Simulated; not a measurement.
# Ge₃N₄: density of states by element and shell

Ge₃N₄ (space group P6₃/m, No. 176), with a = 8.051 Å and c = 3.084 Å. Calculated with the r²SCAN functional (a plane-wave cutoff of 500 eV and 3 × 3 × 8 k-points); the density of states was taken on 6 × 6 × 12 k-points. The curves are smoothed (Gaussian, σ = 0.1 eV). Zero is the top of the valence band.

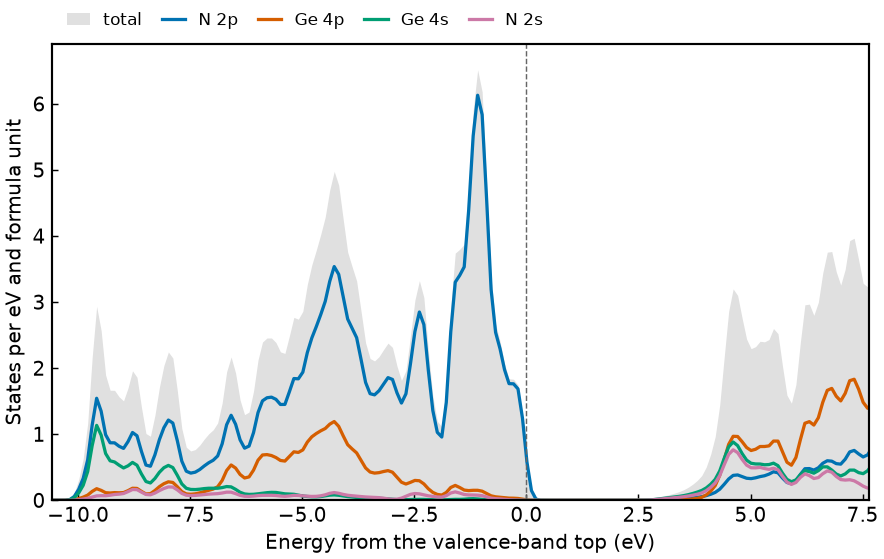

## Questions

1. What are the highest filled states made of?
2. What are the lowest empty states made of?
3. Where in the plot is the highest peak of filled states, and what makes it?

## Answers

1. Almost purely N 2p (95 %), counted over the uppermost 1 eV.
2. A mix of Ge 4s (41 %), N 2s (31 %) and N 2p (13 %), counted over 1.5 eV from the edge.
3. Near −1.1 eV; almost purely N 2p (94 %).

r²SCAN as a rule gives too small a gap. The structure is taken as given: this run doesn't tell whether it is the form that the compound takes at room conditions.

The run (SCF, bands and DOS, r2SCAN, Ge3N4, 14 atoms, k-mesh 3×3×8, cutoff 500 eV, dense mesh 6×6×12) took 15 s on 4 threads of AMD EPYC 9R45 (Zen 5), shared host.
